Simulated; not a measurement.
The calculation's input:

```
crystal:
  lattice:
    - [5.682034859, 0.0, 0.0]
    - [-2.8410174295, 4.9207865331, 0.0]
    - [0.0, 0.0, 4.1808412493]
  atoms:
    - { symbol: Cu, position: [0.1552867446, 0.8447132554, 0.75] }
    - { symbol: Cu, position: [0.3105734891, 0.1552867446, 0.25] }
    - { symbol: Cu, position: [0.8447132554, 0.6894265109, 0.25] }
    - { symbol: Cu, position: [0.1552867446, 0.3105734891, 0.75] }
    - { symbol: Cu, position: [0.6894265109, 0.8447132554, 0.75] }
    - { symbol: Cu, position: [0.8447132554, 0.1552867446, 0.25] }
    - { symbol: Sn, position: [0.3333333333, 0.6666666667, 0.25] }
    - { symbol: Sn, position: [0.6666666667, 0.3333333333, 0.75] }
basis:
  ecutwfc: 520.0
kpoints:
  mp_grid: { grid: [9, 9, 10] }
hamiltonian:
  xc: pbe
  pseudopotentials: { kind: paw, paw: { folder: soft_1 } }
scf:
  occupations: { method: gaussian, width: 0.15 }
output:
  forces: true
  stress: true
  eigenvalues: true
  write_density: true
  write_potential: true
  elf: true
  volumetric_format: npy
```

Launched as:

```sh
dft run input.yaml --threads 4 --pin off --max-ram 8192MiB --backend cpu --events-out ev --progress --plain --runs-dir out
```

Below, planes, directions and counts refer to the conventional cell (a = 5.68 Å, b = 5.68 Å, c = 4.18 Å, α = 90.00°, β = 90.00°, γ = 120.00°).

Space group P6₃/mmc; a point of a scan over the structure, not its minimum; a structure from a database of computed crystals, not necessarily the ambient phase; computed without spin polarisation; PAW files of the earlier set (soft_1).

Theory: DFT PBE, scalar-relativistic, plane waves, PAW.

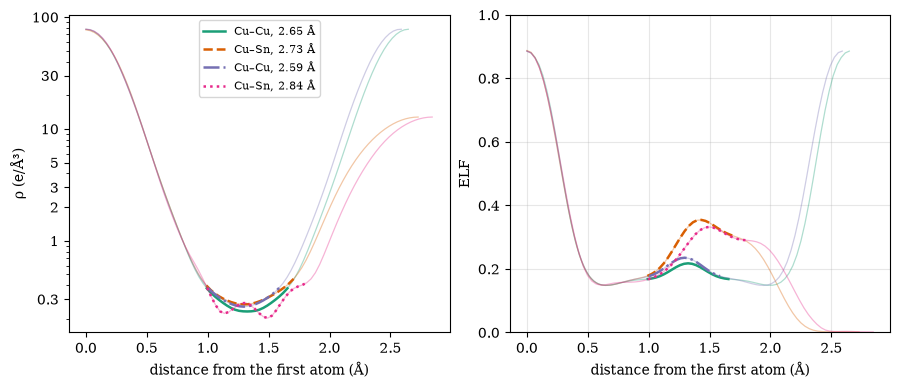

Cu$_{3}$Sn. Valence charge density (pseudo) and ELF along straight lines between neighbouring atoms. Thin, pale parts lie inside the atomic spheres.

In a PAW calculation such maps are meaningful between the atoms, not at the nuclei.

**Compare the contacts.**

Cu–Cu (2.65 Å): the density is about 0.23 e/Å³ at the midpoint; the ELF is about 0.20 at the midpoint (no localised pair shows between them).
Cu–Sn (2.73 Å): ρ is about 0.27 e/Å³ halfway; the ELF is about 0.35 at the midpoint.
Cu–Cu (2.59 Å): ρ is about 0.26 e/Å³ halfway; the ELF is about 0.25 at the midpoint (no shared electron pair shows on this line).
Cu–Sn (2.84 Å): the density is about 0.23 e/Å³ at the midpoint; the ELF is about 0.30 at the midpoint.

Time and hardware: a run of the PBE single point behind this (8 atoms in its input) took 30 s on 4 threads of Intel Xeon Platinum 8259CL (Skylake/Cascade Lake), with a peak memory of 1.1 GiB. The host was shared, so the time is rough. The program was a development build.
